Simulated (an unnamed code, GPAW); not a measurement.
# MgCl2 (model structure) sheet: optical absorption

Aim: how much light one layer of MgCl2 (model structure) absorbs, and at which energies. The structure is a model built here, which may or may not match a known phase. The cell is first relaxed with the unnamed code.

Calculated with GPAW 26.7.0; DFT, PBE, plane-wave PAW (GPAW data sets), scalar-relativistic, RPA, optical limit.

### 1. Set-up

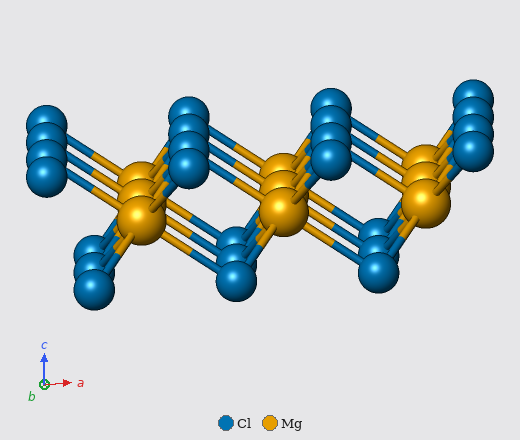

The cell as given, nearly edge on (chlorine blue, magnesium orange). 3×3×1 cells are drawn. Bonds to atoms that aren't drawn are left out. Some periodic images of atoms are drawn too.

The cell holds 3 atoms: 2 Cl and 1 Mg. Its edges and angles: a = 3.828 Å, b = 3.828 Å, c = 29.503 Å, α = 90.0°, β = 90.0°, γ = 60.2°. All Cd replaced by Mg in a single layer of CdCl2. Vacuum lies along c. The height across the vacuum is the one that the program set for its solve, not the one typed.

### 2. Relaxation

The structure was built or cut out here, so it is relaxed before any spectrum is computed.

This step: DFT, PBE, plane-wave PAW, default files, scalar-relativistic, relaxation (unnamed code).

input.yaml reads:

```yaml
crystal:
  lattice:
    - [3.82796419, 0.0, 0.0]
    - [1.9011766, 3.32215699, 0.0]
    - [0.0, 0.0, 18.87396684]
  atoms:
    - { symbol: Cl, position: [-5.0e-09, 5.0e-09, 0.57554503] }
    - { symbol: Cl, position: [0.334341825, 0.330986035, 0.42445497] }
    - { symbol: Mg, position: [0.66717091, 0.66549302, 0.5] }
  periodic: [true, true, false]
kpoints:
  mp_grid: { grid: [7, 7, 1] }
scf:
  occupations: { method: fermi_dirac, width: 0.05 }
hamiltonian:
  xc: pbe
output:
  forces: true
  stress: true
relax:
  f_tol: 0.02
  max_steps: 50
  cell: {}
```

Run with:

```bash
> dft run input.yaml --threads 1 --pin off --max-ram 4096MiB --backend cpu --events-out ev --progress --plain --runs-dir out
```

Numbers of over 12 decimals in the logs are rounded to 6 here.

The program printed:

```text
Warning: crystal.periodic: the lattice vector that does not repeat stood 0.000° off the slab's normal, 18.874 Å along it as the deck builds it. The run solves the slab on a vector along the normal, 29.503 Å long, with every atom where it was (on the deck's vector they left 16.02 Å outside them, and the widest stretch free of ions among them is 1.43 Å). A fractional position that the run reports is one of the run's ce [...]
crystal.periodic: the lattice vector that does not repeat stood 0.000° off the slab's normal, 18.874 Å along it as the deck builds it. The run solves the slab on a vector along the normal, 29.503 Å long, with every atom where it was (on the deck's vector they left 16.02 Å outside them, and the widest stretch free of ions among them is 1.43 Å). A fractional position that the run reports is one of the run's cell, which [...]
Engine: dft, aarch64-unknown-linux-gnu
Pseudopotentials: kind: paw
Pseudopotential: Cl, paw, valence charge 7, recommended cutoff 420 eV (normal), Cl.paw
Pseudopotential: Mg, paw, valence charge 10, recommended cutoff 420 eV (normal), Mg.paw
Functional definition: PBE
  parameter kappa = 0.804
  parameter beta = 0.066725
  exchange = pbe_x(kappa = kappa, mu = beta*pi^2/3)
  correlation = pbe_c(beta = beta)
Crystal: 3 atoms, lattice volume = 375.197 Å³
Basis set: ecut = 420 eV, 7319 PW (Γ), exchange–correlation on 54×54×400 points (8 copies of the dense FFT grid, shifted against one another)
Bands: 16, of which v1, the nominal top of the filled ones, is band 12 counted from 1 (11 counted from 0)
Symmetry: 2 space group operations
Space group: P-1 (ITA 2), of the structure as read, at distance tolerance 7.2e-5 Å
k-points: 25 of 49
Non-local potential: Cl, projectors of the file, l = 0: 2, l = 1: 2, l = 2: 2
Non-local potential: Mg, projectors of the file, l = 0: 3, l = 1: 2, l = 2: 1
PAW form: soft (Blöchl's): semilocal exchange-correlation on the pseudo side does not see the compensation charge
PAW one-centre angular grid: Cl, 110 points (default); XC on 64 Gauss nodes
PAW one-centre angular grid: Mg, 110 points (default); XC on 64 Gauss nodes
Initial density: superposition of atomic densities (neutral atoms: chi_scale 0, normalization atom), corrected by the library's trained network
Initial wavefunctions: pseudopotential atomic-orbital guess
Functional: x = pbe(κ = 0.804, μ = 0.219515), c = pbe(β = 0.066725)
SCF iter   1: F=—  HF=-4088.277251 eV  |F-HF|=—  |Δ(HF+E_count)|=         —  Δρ=3.26e-4  dr2=1.12e-3  ethr=1.77e-3  ⟨swp⟩=12.1  Hψ=3513  notcnv=0
preconditioner: auto → none  [insulator: Δε(μ)=5.369 eV  Ē_g=12.092 eV  σ=0.050 eV  W_gap=1.00  n_scr=16 (ndim 8)  ℏωp=7.7 eV  f_vac=0.780  D(μ)=0.00/eV (n_scr^D=0)  ε∞_Penn≈1.4]
SCF iter   2: F=—  HF=-4088.279044 eV  |F-HF|=—  |Δ(HF+E_count)|=   1.79e-3  Δρ=3.52e-4  dr2=1.38e-3  ethr=4.65e-6  ⟨swp⟩=4.0  Hψ=1256  notcnv=0
SCF iter   3: F=—  HF=-4088.278716 eV  |F-HF|=—  |Δ(HF+E_count)|=   3.29e-4  Δρ=1.30e-4  dr2=1.35e-4  ethr=4.65e-6  ⟨swp⟩=2.0  Hψ=529  notcnv=0
SCF iter   4: F=—  HF=-4088.278784 eV  |F-HF|=—  |Δ(HF+E_count)|=   6.80e-5  Δρ=4.89e-5  dr2=3.18e-5  ethr=5.64e-7  ⟨swp⟩=3.0  Hψ=784  notcnv=0
SCF iter   5: F=—  HF=-4088.278771 eV  |F-HF|=—  |Δ(HF+E_count)|=   1.28e-5  Δρ=1.95e-5  dr2=6.16e-6  ethr=1.33e-7  ⟨swp⟩=2.4  Hψ=554  notcnv=0
SCF iter   6: F=—  HF=-4088.278770 eV  |F-HF|=—  |Δ(HF+E_count)|=   1.03e-6  Δρ=8.31e-6  dr2=9.04e-7  ethr=2.57e-8  ⟨swp⟩=2.2  Hψ=526  notcnv=0
SCF iter   7: F=-4088.278770 eV  HF=-4088.278770 eV  |F-HF|=6.76e-8  |Δ(HF+E_count)|=   2.42e-7  Δρ=2.45e-6  dr2=8.44e-8  ethr=4.17e-10  ⟨swp⟩=4.9  Hψ=1888  notcnv=0
SCF 1 converged in 7 iterations: F = -4088.278770 eV  dr2 = 8.44e-8
  greatest PAW one-centre occupation: 1.000 electrons in one spin orbital (limit 2), on the Mg atom at site 2 (counted from 0), in its partial waves of l = 0
relax step   1: F+E_penalty+E_count = -4088.27876961 eV  Δ(F+E_penalty+E_count) = +0.000e0 eV  max|allowed force component| = 6.038e-1 eV/Å  Δτ_max = 0.0000 Å  P = -2.677 N/m  Ω = 375.197 Å³  fix = [c, alpha, beta]  reactions: c +0.000 N/m; alpha +0.000, beta +0.000 N/m/rad  (7 SCF iters, dr2 threshold 1.00e-7 eV, accepted)
Crystal: 3 atoms, lattice volume = 367.677 Å³
Basis set: ecut = 420 eV, 7219 PW (Γ), exchange–correlation on 54×54×400 points (8 copies of the dense FFT grid, shifted against one another)
Initial density: handed on by an earlier stage of this run
Initial wavefunctions: those handed on with the density
iter 1 solved again at ethr=2.91e-4 eV; its pass at ethr=3.10e-3 eV (dr2=6.98e-2 eV) is discarded
SCF iter   1: F=—  HF=-4088.378274 eV  |F-HF|=—  |Δ(HF+E_count)|=         —  Δρ=2.95e-3  dr2=7.17e-2  ethr=2.91e-4  ⟨swp⟩=2.1  Hψ=3604  notcnv=0
preconditioner: auto → none  [insulator: Δε(μ)=5.644 eV  Ē_g=12.553 eV  σ=0.050 eV  W_gap=1.00  n_scr=16 (ndim 8)  ℏωp=7.7 eV  f_vac=0.790  D(μ)=0.00/eV (n_scr^D=0)  ε∞_Penn≈1.4]
SCF iter   2: F=—  HF=-4088.358252 eV  |F-HF|=—  |Δ(HF+E_count)|=   2.00e-2  Δρ=1.49e-3  dr2=8.97e-3  ethr=2.91e-4  ⟨swp⟩=3.3  Hψ=797  notcnv=0
SCF iter   3: F=—  HF=-4088.355799 eV  |F-HF|=—  |Δ(HF+E_count)|=   2.45e-3  Δρ=6.42e-4  dr2=8.10e-4  ethr=3.74e-5  ⟨swp⟩=2.3  Hψ=614  notcnv=0
SCF iter   4: F=—  HF=-4088.355709 eV  |F-HF|=—  |Δ(HF+E_count)|=   9.00e-5  Δρ=1.21e-4  dr2=2.33e-5  ethr=3.37e-6  ⟨swp⟩=2.0  Hψ=631  notcnv=0
SCF iter   5: F=—  HF=-4088.355708 eV  |F-HF|=—  |Δ(HF+E_count)|=   6.88e-7  Δρ=2.11e-5  dr2=1.76e-6  ethr=9.72e-8  ⟨swp⟩=3.0  Hψ=754  notcnv=0
SCF iter   6: F=-4088.355708 eV  HF=-4088.355708 eV  |F-HF|=2.44e-8  |Δ(HF+E_count)|=   2.36e-7  Δρ=6.44e-6  dr2=9.50e-8  ethr=1.25e-9  ⟨swp⟩=6.8  Hψ=1772  notcnv=0
SCF 2 converged in 6 iterations: F = -4088.355708 eV  dr2 = 9.50e-8
relax step   2: F+E_penalty+E_count = -4088.35570812 eV  Δ(F+E_penalty+E_count) = -7.694e-2 eV  max|allowed force component| = 3.244e-1 eV/Å  Δτ_max = 0.1487 Å  P = -0.737 N/m  Ω = 367.677 Å³  energy of the carried Pulay correction = +2.130e-5 eV  fix = [c, alpha, beta]  reactions: c +0.000 N/m; alpha -0.000, beta +0.000 N/m/rad  (6 SCF iters, dr2 threshold 3.00e-7 eV, accepted)
Crystal: 3 atoms, lattice volume = 360.044 Å³
Basis set: ecut = 420 eV, 7079 PW (Γ), exchange–correlation on 54×54×400 points (8 copies of the dense FFT grid, shifted against one another)
iter 1 solved again at ethr=2.93e-5 eV; its pass at ethr=3.10e-3 eV (dr2=7.04e-3 eV) is discarded
SCF iter   1: F=—  HF=-4088.392919 eV  |F-HF|=—  |Δ(HF+E_count)|=         —  Δρ=1.18e-3  dr2=7.10e-3  ethr=2.93e-5  ⟨swp⟩=2.1  Hψ=3526  notcnv=0
preconditioner: auto → none  [insulator: Δε(μ)=5.780 eV  Ē_g=12.489 eV  σ=0.050 eV  W_gap=1.00  n_scr=16 (ndim 8)  ℏωp=7.8 eV  f_vac=0.785  D(μ)=0.00/eV (n_scr^D=0)  ε∞_Penn≈1.4]
SCF iter   2: F=—  HF=-4088.391164 eV  |F-HF|=—  |Δ(HF+E_count)|=   1.76e-3  Δρ=5.97e-4  dr2=1.08e-3  ethr=2.93e-5  ⟨swp⟩=2.0  Hψ=633  notcnv=0
SCF iter   3: F=—  HF=-4088.390927 eV  |F-HF|=—  |Δ(HF+E_count)|=   2.36e-4  Δρ=2.53e-4  dr2=1.74e-4  ethr=4.51e-6  ⟨swp⟩=2.7  Hψ=660  notcnv=0
SCF iter   4: F=—  HF=-4088.390916 eV  |F-HF|=—  |Δ(HF+E_count)|=   1.10e-5  Δρ=9.72e-5  dr2=2.38e-5  ethr=7.26e-7  ⟨swp⟩=2.5  Hψ=616  notcnv=0
SCF iter   5: F=—  HF=-4088.390916 eV  |F-HF|=—  |Δ(HF+E_count)|=   4.73e-7  Δρ=2.12e-5  dr2=1.13e-6  ethr=9.91e-8  ⟨swp⟩=2.9  Hψ=679  notcnv=0
SCF iter   6: F=-4088.390916 eV  HF=-4088.390916 eV  |F-HF|=1.01e-9  |Δ(HF+E_count)|=   1.09e-7  Δρ=2.12e-6  dr2=1.63e-8  ethr=1.25e-9  ⟨swp⟩=6.3  Hψ=1738  notcnv=0
SCF 3 converged in 6 iterations: F = -4088.390916 eV  dr2 = 1.63e-8
relax step   3: F+E_penalty+E_count = -4088.39091611 eV  Δ(F+E_penalty+E_count) = -3.521e-2 eV  max|allowed force component| = 2.236e-2 eV/Å  Δτ_max = 0.0628 Å  P = -0.908 N/m  Ω = 360.044 Å³  energy of the carried Pulay correction = +4.337e-5 eV  fix = [c, alpha, beta]  reactions: c +0.000 N/m; alpha -0.000, beta +0.000 N/m/rad  (6 SCF iters, dr2 threshold 3.00e-7 eV, accepted)
[...]
relax step   4: F+E_penalty+E_count = -4088.40564212 eV  Δ(F+E_penalty+E_count) = -1.473e-2 eV  max|allowed force component| = 1.649e-2 eV/Å  Δτ_max = 0.0278 Å  P = -0.297 N/m  Ω = 348.831 Å³  energy of the carried Pulay correction = +7.663e-5 eV  fix = [c, alpha, beta]  reactions: c -0.000 N/m; alpha -0.000, beta +0.000 N/m/rad  (5 SCF iters, dr2 threshold 3.00e-7 eV, accepted)
[...]
relax step   5: F+E_penalty+E_count = -4088.40680550 eV  Δ(F+E_penalty+E_count) = -1.163e-3 eV  max|allowed force component| = 1.309e-3 eV/Å  Δτ_max = 0.0044 Å  P = -0.034 N/m  Ω = 345.348 Å³  energy of the carried Pulay correction = +8.718e-5 eV  fix = [c, alpha, beta]  reactions: c +0.000 N/m; alpha -0.000, beta +0.000 N/m/rad  (5 SCF iters, dr2 threshold 1.43e-7 eV, accepted)
Basis set: ecut = 420 eV, 6759 PW (Γ), exchange–correlation on 50×50×400 points (8 copies of the dense FFT grid, shifted against one another)
Initial wavefunctions: pseudopotential atomic-orbital guess (no wavefunctions were taken with the density)
iter 1 solved again at ethr=3.34e-6 eV; its pass at ethr=3.10e-3 eV (dr2=8.01e-4 eV) is discarded
SCF iter   1: F=—  HF=-4088.406716 eV  |F-HF|=—  |Δ(HF+E_count)|=         —  Δρ=9.35e-6  dr2=4.24e-8  ethr=3.34e-6  ⟨swp⟩=4.0  Hψ=4997  notcnv=0
eigensolver tolerance schedule: the retry pair's looser diagonalisation over-reported the residual by 18915.58 of it (diagonalisation noise at an unbounded share of the residual, at the tolerance the schedule requests for it); recorded, not acted on — ethr = c·dr2/N_el stays at c = 1.0e-1
preconditioner: auto → none  [insulator: Δε(μ)=5.974 eV  Ē_g=12.599 eV  σ=0.050 eV  W_gap=1.00  n_scr=16 (ndim 8)  ℏωp=8.0 eV  f_vac=0.783  D(μ)=0.00/eV (n_scr^D=0)  ε∞_Penn≈1.4]
SCF iter   2: F=—  HF=-4088.406716 eV  |F-HF|=—  |Δ(HF+E_count)|=   9.16e-7  Δρ=5.01e-6  dr2=1.20e-8  ethr=1.77e-10  ⟨swp⟩=5.3  Hψ=1375  notcnv=0
SCF iter   3: F=—  HF=-4088.406716 eV  |F-HF|=—  |Δ(HF+E_count)|=   5.38e-8  Δρ=1.37e-6  dr2=1.19e-8  ethr=5.00e-11  ⟨swp⟩=2.3  Hψ=708  notcnv=0
SCF iter   4: F=—  HF=-4088.406716 eV  |F-HF|=—  |Δ(HF+E_count)|=   3.79e-9  Δρ=4.54e-7  dr2=2.38e-10  ethr=4.98e-11  ⟨swp⟩=2.9  Hψ=658  notcnv=0
SCF iter   5: F=—  HF=-4088.406716 eV  |F-HF|=—  |Δ(HF+E_count)|=  1.24e-10  Δρ=2.22e-7  dr2=6.66e-11  ethr=1.00e-12  ⟨swp⟩=2.6  Hψ=713  notcnv=0
SCF iter   6: F=-4088.406716 eV  HF=-4088.406716 eV  |F-HF|=1.82e-12  |Δ(HF+E_count)|=  1.16e-10  Δρ=3.79e-8  dr2=2.12e-12  ethr=1.00e-12  ⟨swp⟩=7.0  Hψ=2429  notcnv=0
SCF 6 converged in 6 iterations: F = -4088.406716 eV  dr2 = 2.12e-12
relax step   6: F+E_penalty+E_count = -4088.40671649 eV  Δ(F+E_penalty+E_count) = +8.901e-5 eV  max|allowed force component| = 1.244e-3 eV/Å  Δτ_max = 0.0000 Å  P = -0.034 N/m  Ω = 345.348 Å³  fix = [c, alpha, beta]  reactions: c +0.000 N/m; alpha -0.000, beta +0.000 N/m/rad  stress off target by 3.69e-2 N/m on what of the cell is left free  SCF on the basis re-selected at this cell (its energy is not comparable with the rows above)  (6 SCF iters)
basis re-selected at this cell: Δ(F+E_penalty+E_count) = +8.901e-5 eV, ΔP = +0.000 N/m vs the last step (what re-selecting the basis moved, of the pressure what is left beyond the Pulay correction that the steps carried, after the strain that the cell walked since its last selection, with what the two solves' SCF thresholds leave and, on support functions, any second-order correction that the steps lacked; it is no measure of the basis error at this ecutwfc). The dense FFT grid was sized anew with the basis: this SCF ran on 25×25×200 points, the steps before it on 27×27×200, so part of this shift can come from that change (see relax.cell in the input reference). [rest of the remark cut]
SCF converged after 6 iterations
Free energy (F): -4088.406716 eV
Harris-Foulkes:  -4088.406716 eV  (|F-HF|=1.82e-12)
Internal energy: -4088.406716 eV  (E = F + TS)
E sigma→0 (E₀):  -4088.406716 eV
Fermi energy:    -5.256870 eV
--- Per-component energies (eV) ---
  E_band       = -651.276328
  E_kinetic    = 399.484511
  E_local      = -28995.036788  (includes V_loc(G=0)·N_el)
  E_nonlocal   = 152.030369
  E_hartree    = 14048.729081
  E_xc         = -244.077988
  E_vxc        = -282.535047  (∫ρ·V_xc dr)
  E_paw        = -1611.467474  (= ΣΔE_a)
  E_vpaw       = -22.677754  (= ΣTr[D̂ρ^β])
  E_aug_tail   = 0.000179  (compensation charges beyond the density's cutoff)
  E_ewald      = 12161.931394
  E_smearing   = -0.000000  (= −TS)
  E_closure    = 0.000000  (closes the sum)
  Σ components = -4088.406716   (vs F -4088.406716, Δ=0.00e0)
--- Forces (eV/Å), atoms counted from 1 ---
  atom   1  Cl     0.00055968     0.00032883    -0.00124364
  atom   2  Cl    -0.00055968    -0.00032883     0.00124364
  atom   3  Mg     0.00000000     0.00000000     0.00000000
  max |Σ_I F_I| component: 0.00e0 eV/Å
--- 2D stress c σ (N/m, compression-positive) ---
       -0.032859       0.002922       0.000000
        0.002922      -0.034734       0.000000
        0.000000       0.000000      -0.000000
  P = ½ c Tr σ = -0.0338 N/m
--- Relaxed structure (5 steps of the walk, 5 accepted, 1 SCFs on fresh bases) ---
  F+E_penalty+E_count = -4088.40671649 eV   max|allowed force component| = 1.244e-3 eV/Å   (the final SCF, on the basis selected at the relaxed cell)
  cell:  # Å, volume = 345.3481 Å³
    - [3.676320, 0.0067291, 0]
    - [1.831702, 3.187349, 0]
    - [0, 0, 29.503338]
  atoms:
    - { symbol: Cl, position: [0.00047101, -0.00120909, 0.366373] }
    - { symbol: Cl, position: [0.333871, 0.332195, 0.273350] }
    - { symbol: Mg, position: [0.667171, 0.66549302, 0.319862] }
```

Elapsed: 46 s, on 1 thread of Arm Neoverse V1, shared host; peak memory 0.57 GiB.

With the open boundary the program solves in a cell lengthened to 29.5 Å along the normal; volumes below are of that cell.

Relaxation path:

```
step  energy less that of the first step (eV)  largest force component (eV/Å)  volume (Å³)
   1                                   0.0000                          0.6038       375.20
   2                                  -0.0769                          0.3244       367.68
   3                                  -0.1121                          0.0224       360.04
   4                                  -0.1269                          0.0165       348.83
   5                                  -0.1280                          0.0013       345.35
  6*                                  -0.1279                          0.0012       345.35
```

Relaxation steps marked * repeat the geometry before them on a plane-wave basis chosen anew for their cell, so energy and pressure can jump there.

Forces are held to the 2 operations that the run works with; a distortion that breaks them can't arise in this run.

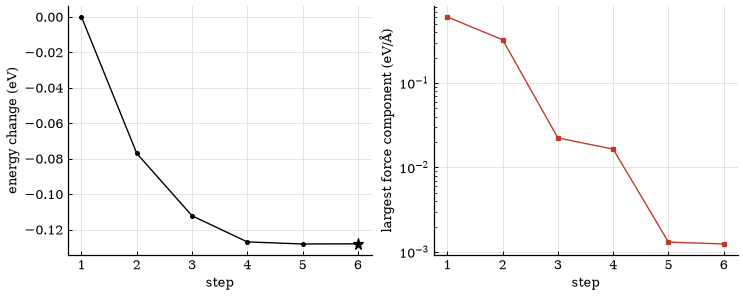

Energy and largest force along the relaxation. Stars mark steps on a basis chosen anew.

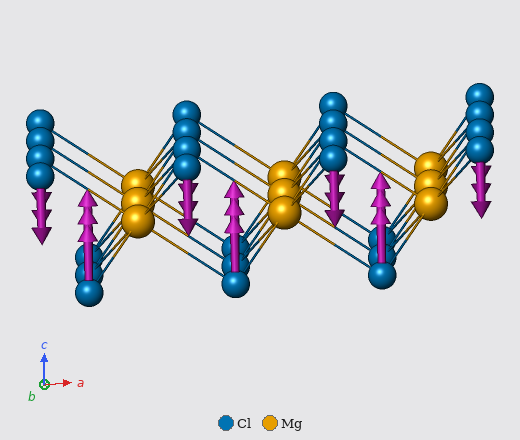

Displacements in the relaxation, exaggerated, measured against the changing cell; the longest in the cell stands for 0.05 Å. Bonds to atoms that aren't drawn are left out. 3×3×1 cells are drawn. Some periodic images of atoms are drawn too.

```
cell as run  before  after  change
      a (Å)   3.828  3.676  -4.0 %
      b (Å)   3.828  3.676  -4.0 %
      γ (°)   60.22  60.01  -0.3 %
```

The atoms that moved most (Å, along periodic axes as changes of fractional coordinates times the final cell, across vacuum about the mean position):

```
atom     dx      dy      dz  length
 Cl2  0.000   0.004   0.054   0.054
 Cl1  0.000  -0.004  -0.054   0.054
```

The relaxed structure:

```xyz
3
Lattice="3.6763 0.0067 0.0000 1.8317 3.1873 0.0000 0.0000 0.0000 29.5033" Properties=species:S:1:pos:R:3
Cl   -0.0005   -0.0039   10.8092
Cl    1.8359    1.0611    8.0647
Mg    3.6717    2.1256    9.4370
```

The relaxation ends with a largest force component of 0.0012 eV/Å.

(Continued in part 2 of 2.)

[Machine, clock and banner lines and Python warnings are left out of the logs.]

[Logs are printed without paths, hosts, clocks, repeated set-up lines and the standing remarks that a program may print on its own settings, such as how far it seeks lower states.]

[Hosts, paths, dates, database ids (printed as entryN), source tags and the programs' standing remarks are cut or masked in the printed files.]
